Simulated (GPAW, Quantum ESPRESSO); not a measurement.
# The Mo L₃ edge of MoP with and without a core hole

MoP, hexagonal, space group P6̄m2 (No. 187), with a = 3.223 Å and c = 3.191 Å. The absorbing Mo atom has six P at 2.45 Å as nearest neighbours. The Mo L₃ edge was computed with PBE in GPAW, from dipole transitions into the empty bands. Each line is drawn as a Gaussian of 1.78 eV full width that widens to 3.5 eV at 25 eV.

Both curves are for the same site and scaled to the same mean over the first 20 eV, so a change of the whole doesn't show. Each counts energy from its own Fermi level.

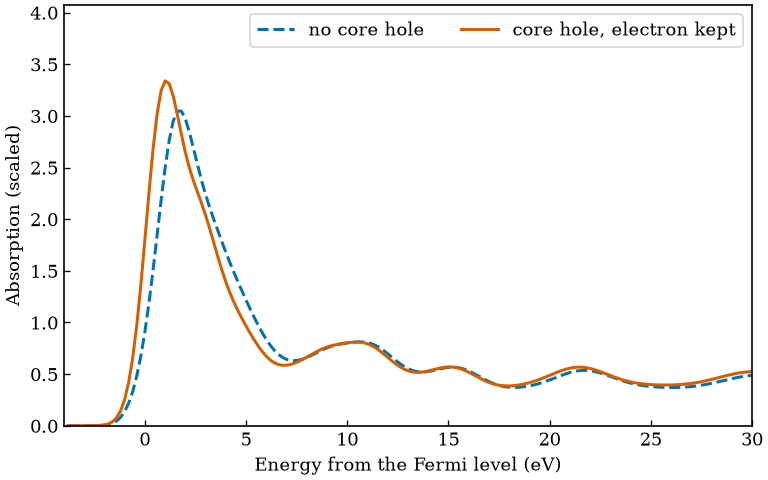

Point by point the curves differ by up to 35 % of the greatest height. A strong maximum moves from 1.7 to 1.1 eV. The L₂ edge, which follows at higher energy, isn't included. With holes 5.6 Å apart the shape may not be converged with the size of the cell.

Measured cost of the runs behind these results (PBE, MoP), all on 4 MPI ranks of Arm Neoverse V2, shared host:

| program | run | atoms | k-mesh | cutoff | spectrum's k-mesh | empty bands | core hole | wall time |
| --- | --- | --- | --- | --- | --- | --- | --- | --- |
| Quantum ESPRESSO's pw.x | SCF | 2 | 10×10×8 | 51 Ry | – | – | – | 4.8 s |
| GPAW | core-level spectrum | 2 | 12×12×11 | 500 eV | 11×11×10 | 25 | – | – |
| GPAW | core-level spectrum | 12 | 5×5×4 | 500 eV | 7×7×5 | 135 | XCH | – |

[This study's Quantum ESPRESSO runs used version 7.5.]
